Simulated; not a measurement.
# Vibrational spectrum of crystalline Tl

Tl, hexagonal, space group P6₃/mmc (No. 194), a = 3.623 Å and c = 5.516 Å. Frequencies computed with PBE by density-functional perturbation theory on 3 × 3 × 2 wavevectors. The density of states is smoothed a little.

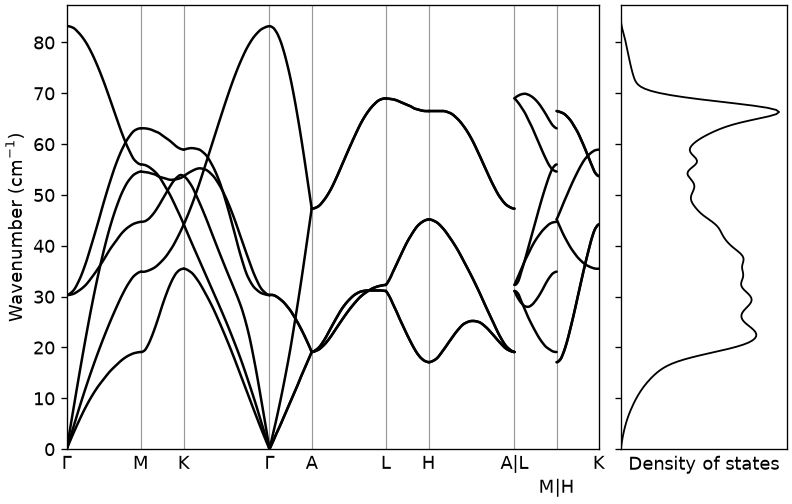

The primitive cell holds two atoms, which makes six branches: three acoustic ones and three optical ones. Half of the modes lie below 39.0 cm⁻¹. Next to Γ, towards M, the slopes of the three acoustic branches are 0.7, 0.9 and 1.6 km/s; these are the speeds of sound in that direction. With these modes the heat capacity at 300 K is 100 % of the Dulong–Petit value.

Cost of the run (DFPT phonons and electron-phonon coupling, PBE, Tl, 2 atoms, k-mesh 12×12×8, cutoff 816.3 eV, q-mesh 3×3×2): 7.2 min of wall time on 4 threads of Arm Neoverse V2, shared host.
